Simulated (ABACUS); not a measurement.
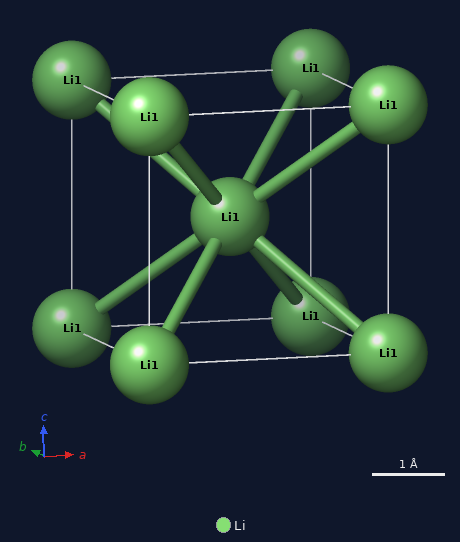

**Figure 1.** The input geometry (ball-and-stick view of the cell 2 times as large as that of the calculation, set on its symmetry axes, seen slightly off an axis; atoms are numbered from 1 in the order of the input). Near neighbours in the crystal (not all of them lie inside the picture): Li has 8 Li at 3.04 Å.

**Li: band-structure run**

The run: band-structure run of Li (1 atom in the cell). Method and program: Kohn-Sham DFT of a periodic cell, HCTH407, SPMS ONCV 1.0 PBE, no spin polarisation (ABACUS 3.10.1).

The structure derives from an entry of the Crystallography Open Database. It belongs to a series of runs on one base structure; here: bands on the converged density.

Input
```
INPUT_PARAMETERS
suffix              Li
calculation         nscf
basis_type          pw
pseudo_dir          ./
symmetry            -1
dft_functional      GGA_XC_HCTH_407
ecutwfc             74.0
pseudo_rcut         10
nspin               1
nbands              12
ks_solver           dav
smearing_method     fd
smearing_sigma      0.00367493
scf_thr             1e-08
scf_nmax            100
mixing_type         broyden
mixing_beta         0.7
init_chg            file
pw_diag_thr         1e-07
out_band            1
kpar                4
```

File STRU
```
ATOMIC_SPECIES
Li 6.9400 03_Li_3_1.6_1.6_pbe_v1.0.upf

LATTICE_CONSTANT
1.8897261246

LATTICE_VECTORS
3.0391429500 0.0000000000 0.0000000000
-1.0130476498 2.8653314520 0.0000000000
-1.0130476498 -1.4326657255 2.4814498280

ATOMIC_POSITIONS
Direct

Li
0.0
1
0.0000000000 0.0000000000 0.0000000000 1 1 1
```

File KPT
```
K_POINTS
8
Line
0.00000000 0.00000000 0.00000000 10 // G
0.50000000 -0.50000000 0.50000000 10 // H
0.00000000 0.00000000 0.50000000 10 // N
0.00000000 0.00000000 0.00000000 10 // G
0.25000000 0.25000000 0.25000000 10 // P
0.50000000 -0.50000000 0.50000000 1 // H
0.25000000 0.25000000 0.25000000 10 // P
0.00000000 0.00000000 0.50000000 1 // N
```

Launched with:
```bash
OMP_NUM_THREADS=1 mpirun -np 4 abacus > log
```

Output
```
ABACUS v3.10.1

               Atomic-orbital Based Ab-initio Computation at UStc

 ------------------------------------------------------------------------------------

 READING GENERAL INFORMATION
                           global_out_dir = OUT.Li/
                           global_in_card = INPUT
                               pseudo_dir = ./
                              orbital_dir =
                                    DSIZE = 4
                                    GSIZE = 1

 READING UNITCELL INFORMATION
                                    ntype = 1
                  lattice constant (Bohr) = 1.88973
              lattice constant (Angstrom) = 1

 READING ATOM TYPE 1
                               atom label = Li
                      L=0, number of zeta = 1
                      L=1, number of zeta = 1
                      L=2, number of zeta = 1
             number of atom for this type = 1

                        TOTAL ATOM NUMBER = 1
DIRECT COORDINATES
    atom                   x                   y                   z     mag                  vx                  vy                  vz
taud_Li1            0.0000000000        0.0000000000        0.0000000000  0.0000        0.0000000000        0.0000000000        0.0000000000

                          Volume (Bohr^3) = 145.824
                             Volume (A^3) = 21.6088

 Lattice vectors: (Cartesian coordinate: in unit of a_0)
             +3.03914                  +0                  +0
             -1.01305            +2.86533                  +0
             -1.01305            -1.43267            +2.48145
 Reciprocal vectors: (Cartesian coordinate: in unit of 2 pi/a_0)
             +0.32904           +0.116333           +0.201495
                   -0              +0.349           +0.201495
                   +0                  -0            +0.40299
 The esolver type has been set to : ksdft_pw

                PAO radial cut off (Bohr) = 10

 Read in pseudopotential file is 03_Li_3_1.6_1.6_pbe_v1.0.upf
                     pseudopotential type = NC
          exchange-correlation functional = PBE
                 nonlocal core correction = 0
                        valence electrons = 3
                                     lmax = 1
                           number of zeta = 2
                     number of projectors = 4
                           L of projector = 0
                           L of projector = 0
                           L of projector = 1
                           L of projector = 1
 XC functional updated to : GGA_XC_HCTH_407
          exchange-correlation functional = GGA_XC_HCTH_407
     initial pseudo atomic orbital number = 2

 SETUP THE ELECTRONS NUMBER
            electron number of element Li = 3
      total electron number of element Li = 3
            AUTOSET number of electrons:  = 3
                           occupied bands = 2
                                   NBANDS = 12
                                   NLOCAL = 9

%%%%%%%%%%%%%%%%%%%%%%%%%%%%%%%%%%%%%%%%%%%%%%%%%%%%%%%%%%%%%%%%%%%%%%%%%%%%%%%%%%%%%%%%%%%%%%%%%%%%%%%%%%
 Warning: the number of valence electrons in pseudopotential > 1 for Li: [He] 2s1
 Pseudopotentials with additional electrons can yield (more) accurate outcomes, but may be less efficient.
 If you're confident that your chosen pseudopotential is appropriate, you can safely ignore this warning.
%%%%%%%%%%%%%%%%%%%%%%%%%%%%%%%%%%%%%%%%%%%%%%%%%%%%%%%%%%%%%%%%%%%%%%%%%%%%%%%%%%%%%%%%%%%%%%%%%%%%%%%%%%

 SETUP THE PLANE WAVE BASIS
 energy cutoff for charge/potential (unit:Ry) = 296
            fft grid for charge/potential = [ 32, 32, 32 ]
                        fft grid division = [ 1, 1, 1 ]
        big fft grid for charge/potential = [ 32, 32, 32 ]
                                     nbxx = 32768
                                     nrxx = 32768

 SETUP PLANE WAVES FOR CHARGE/POTENTIAL
                    number of plane waves = 12527
                         number of sticks = 731

 PARALLEL PW FOR CHARGE/POTENTIAL
     PROC   COLUMNS(POT)             PW
        1            731          12527
 --------------- sum -------------------
        1            731          12527
                            number of |g| = 179
                                  max |g| = 26.6338
                                  min |g| = 0

----------- Double Check Mixing Parameters Begin ------------
mixing_type: broyden
mixing_beta: 0.7
mixing_gg0: 1
mixing_gg0_min: 0.1
mixing_ndim: 8
----------- Double Check Mixing Parameters End ------------

 SETUP K-POINTS
                                    nspin = 1
                                   nkstot = 62
K-POINTS DIRECT COORDINATES
 KPOINTS    DIRECT_X    DIRECT_Y    DIRECT_Z  WEIGHT
       1  0.00000000  0.00000000  0.00000000  1.0000
       2  0.05000000 -0.05000000  0.05000000  1.0000
       3  0.10000000 -0.10000000  0.10000000  1.0000
       4  0.15000000 -0.15000000  0.15000000  1.0000
       5  0.20000000 -0.20000000  0.20000000  1.0000
       6  0.25000000 -0.25000000  0.25000000  1.0000
       7  0.30000000 -0.30000000  0.30000000  1.0000
       8  0.35000000 -0.35000000  0.35000000  1.0000
       9  0.40000000 -0.40000000  0.40000000  1.0000
      10  0.45000000 -0.45000000  0.45000000  1.0000
      11  0.50000000 -0.50000000  0.50000000  1.0000
      12  0.45000000 -0.45000000  0.50000000  1.0000
      13  0.40000000 -0.40000000  0.50000000  1.0000
      14  0.35000000 -0.35000000  0.50000000  1.0000
      15  0.30000000 -0.30000000  0.50000000  1.0000
      16  0.25000000 -0.25000000  0.50000000  1.0000
      17  0.20000000 -0.20000000  0.50000000  1.0000
      18  0.15000000 -0.15000000  0.50000000  1.0000
      19  0.10000000 -0.10000000  0.50000000  1.0000
      20  0.05000000 -0.05000000  0.50000000  1.0000
      21  0.00000000  0.00000000  0.50000000  1.0000
      22  0.00000000  0.00000000  0.45000000  1.0000
      23  0.00000000  0.00000000  0.40000000  1.0000
      24  0.00000000  0.00000000  0.35000000  1.0000
      25  0.00000000  0.00000000  0.30000000  1.0000
      26  0.00000000  0.00000000  0.25000000  1.0000
      27  0.00000000  0.00000000  0.20000000  1.0000
      28  0.00000000  0.00000000  0.15000000  1.0000
      29  0.00000000  0.00000000  0.10000000  1.0000
      30  0.00000000  0.00000000  0.05000000  1.0000
[... 32 further k points ...]

           k-point number in this process = 16
       minimum distributed K point number = 15

[... K-POINTS CARTESIAN COORDINATES: 16 rows ...]

[... K-POINTS DIRECT COORDINATES: 16 rows ...]

 SETUP PLANE WAVES FOR WAVE FUNCTIONS
     energy cutoff for wavefunc (unit:Ry) = 74
              fft grid for wave functions = [ 32, 32, 32 ]
                    number of plane waves = 2123
                         number of sticks = 221

 PARALLEL PW FOR WAVE FUNCTIONS
     PROC   COLUMNS(POT)             PW
        1            221           2123
 --------------- sum -------------------
        1            221           2123

 SETUP NONLOCAL PSEUDOPOTENTIALS IN PLANE WAVE BASIS
 Li non-local projectors:
 projector 1 L=0
 projector 2 L=0
 projector 3 L=1
 projector 4 L=1
      TOTAL NUMBER OF NONLOCAL PROJECTORS = 8

 Init Non-Local PseudoPotential table :
 Init Non-Local-Pseudopotential done.

                                     npwx = 1589

 Make real space PAO into reciprocal space.
       max mesh points in Pseudopotential = 1001
     dq(describe PAO in reciprocal space) = 0.01
                                    max q = 1037

 number of pseudo atomic orbitals for Li is 2
WARNING: norm of atomic wavefunction # 2 of atomic type Li is 0.997717, renormalized

 -------------------------------------------
 NONSELF-CONSISTENT
 -------------------------------------------
                                 init_chg = file
 try to read charge from file
 Read in the charge density: OUT.Li//Li-CHARGE-DENSITY.restart

 PW ALGORITHM --------------- ION=   1  ELEC=   1--------------------------------
 k(1/62) Iter steps (avg)=13 threshold=1e-07
 k(2/62) Iter steps (avg)=13 threshold=1e-07
 k(3/62) Iter steps (avg)=14 threshold=1e-07
 k(4/62) Iter steps (avg)=14 threshold=1e-07
 k(5/62) Iter steps (avg)=14 threshold=1e-07
 k(6/62) Iter steps (avg)=20 threshold=1e-07
 k(7/62) Iter steps (avg)=16 threshold=1e-07
 k(8/62) Iter steps (avg)=17 threshold=1e-07
 k(9/62) Iter steps (avg)=16 threshold=1e-07
 k(10/62) Iter steps (avg)=14 threshold=1e-07
 k(11/62) Iter steps (avg)=14 threshold=1e-07
 k(12/62) Iter steps (avg)=16 threshold=1e-07
 k(13/62) Iter steps (avg)=14 threshold=1e-07
 k(14/62) Iter steps (avg)=14 threshold=1e-07
 k(15/62) Iter steps (avg)=14 threshold=1e-07
 k(16/62) Iter steps (avg)=15 threshold=1e-07
[... levels at 16 k points of this process ...]

 Density error is 0.00000000000
                          Error Threshold = 1.00000000000e-07
----------------------------------------------------------
     Energy           Rydberg                 eV
----------------------------------------------------------
 E_KohnSham     -14.2873065310       -194.3887778945
 E_KS(sigma->0) -14.2872375709       -194.3878396438
 E_Harris       -14.2873065310       -194.3887778945
 E_band         -6.9028299910        -93.9178202030
 E_one_elec     -9.4071696419        -127.9911091821
 E_Hartree      3.3695857513         45.8455661167
 E_xc           -3.3106525524        -45.0437388115
 E_Ewald        -4.9389321677        -67.1976195162
 E_entropy(-TS) -0.0001379203        -0.0018765014
 E_descf        0.0000000000         0.0000000000
 E_exx          0.0000000000         0.0000000000
 E_Fermi        0.0929052835         1.2640412298
----------------------------------------------------------

 charge density convergence is achieved
 final etot is -194.38877789 eV
 EFERMI = 1.2640412298 eV

 STATE ENERGY(eV) AND OCCUPATIONS    NSPIN == 1
 1/16 kpoint (Cartesian) = 0.0000 0.0000 0.0000 (1553 pws)
       1       -46.4644      0.0322581
       2       -2.90641      0.0322581
       3        14.6698        0.00000
       4        14.6698        0.00000
       5        14.6698        0.00000
       6        19.1678        0.00000
       7        19.1678        0.00000
       8        19.1678        0.00000
       9        20.1194        0.00000
      10        20.1194        0.00000
      11        20.5085        0.00000
      12        20.5085        0.00000

 2/16 kpoint (Cartesian) = 0.016452 -0.011633 0.020150 (1545 pws)
       1       -46.4637      0.0322581
       2       -2.81298      0.0322581
       3        14.1612        0.00000
       4        14.1612        0.00000
       5        14.4388        0.00000
       6        17.9887        0.00000
       7        18.5925        0.00000
       8        18.5925        0.00000
       9        19.2896        0.00000
      10        20.5859        0.00000
      11        21.9523        0.00000
      12        21.9524        0.00000

 3/16 kpoint (Cartesian) = 0.032904 -0.023267 0.040299 (1537 pws)
       1       -46.4618      0.0322581
       2       -2.53191      0.0322581
       3        12.9169        0.00000
       4        12.9169        0.00000
       5        13.9322        0.00000
       6        15.9187        0.00000
       7        18.4621        0.00000
       8        18.4621        0.00000
       9        19.6552        0.00000
      10        21.7764        0.00000
      11        24.4059        0.00000
      12        24.4059        0.00000

 4/16 kpoint (Cartesian) = 0.049356 -0.034900 0.060449 (1557 pws)
       1       -46.4588      0.0322581
       2       -2.06095      0.0322581
       3        11.4560        0.00000
       4        11.4560        0.00000
       5        13.4076        0.00000
       6        14.0898        0.00000
       7        18.8629        0.00000
       8        18.8629        0.00000
       9        20.2644        0.00000
      10        23.3254        0.00000
      11        26.9924        0.00000
      12        27.2608        0.00000

 5/16 kpoint (Cartesian) = 0.065808 -0.046533 0.080598 (1569 pws)
       1       -46.4552      0.0322581
       2       -1.39663      0.0322581
       3        10.0580    1.33337e-78
       4        10.0580    1.33336e-78
       5        12.5042        0.00000
       6        12.9854        0.00000
       7        19.6124        0.00000
       8        19.6124        0.00000
       9        21.1171        0.00000
      10        23.5749        0.00000
      11        25.6107        0.00000
      12        30.4128        0.00000

 6/16 kpoint (Cartesian) = 0.082260 -0.058167 0.10075 (1589 pws)
       1       -46.4514      0.0322581
       2      -0.534931      0.0322581
       3        8.82421    6.94710e-68
       4        8.82421    6.94710e-68
       5        11.1622    3.41908e-88
       6        12.6904        0.00000
       7        20.6418        0.00000
       8        20.6418        0.00000
       9        20.7394        0.00000
      10        22.2132        0.00000
      11        27.0499        0.00000
      12        33.8111        0.00000

[... levels at 10 further k points ...]

 --------------------------------------------
 !FINAL_ETOT_IS -194.3887778945162 eV
 --------------------------------------------

 Output bands in file: OUT.Li/BANDS_1.dat
```

Standard output
```
ABACUS v3.10.1

               Atomic-orbital Based Ab-initio Computation at UStc

 dft_functional readin is: GGA_XC_HCTH_407
 dft_functional in pseudopot file is: PBE
 Please make sure this is what you need

%%%%%%%%%%%%%%%%%%%%%%%%%%%%%%%%%%%%%%%%%%%%%%%%%%%%%%%%%%%%%%%%%%%%%%%%%%%%%%%%%%%%%%%%%%%%%%%%%%%%%%%%%
 Warning: the number of valence electrons in pseudopotential > 1 for Li: [He] 2s1
 Pseudopotentials with additional electrons can yield (more) accurate outcomes, but may be less efficient.
 If you're confident that your chosen pseudopotential is appropriate, you can safely ignore this warning.
%%%%%%%%%%%%%%%%%%%%%%%%%%%%%%%%%%%%%%%%%%%%%%%%%%%%%%%%%%%%%%%%%%%%%%%%%%%%%%%%%%%%%%%%%%%%%%%%%%%%%%%%%

 UNIFORM GRID DIM        : 32 * 32 * 32
 UNIFORM GRID DIM(BIG)   : 32 * 32 * 32
func,idGGA_XC_HCTH_407 164
 ---------------------------------------------------------
 ---------------------------------------------------------
 SPIN    KPOINTS         PROCESSORS  THREADS
 1       62              4           4
 ---------------------------------------------------------
 Use plane wave basis
 ---------------------------------------------------------
 ELEMENT NATOM       XC
 Li      1
 ---------------------------------------------------------
 Initial plane wave basis and FFT box
 ---------------------------------------------------------
 -------------------------------------------
 NONSELF-CONSISTENT :
 -------------------------------------------
 START CHARGE      : file
 ITER       ETOT/eV          EDIFF/eV         DRHO     TIME/s
 DA1     -1.94388778e+02   0.00000000e+00   0.0000e+00   1.71
```

Results in brief

| quantity | value |
| --- | --- |
| outcome | converged |
| space group (tolerance 0.01 Å) | Im-3m (229) |
| electrons treated | 3 |
| Fermi energy of the self-consistent step | 0.586 eV |
| hardware | 4 threads of Intel Xeon @ 2.50GHz (Skylake/Cascade Lake), 16 GiB of memory available, shared host |
| wall time | 2.2 s (CPU time 8.3 s) |
| peak memory | 0.36 GiB |
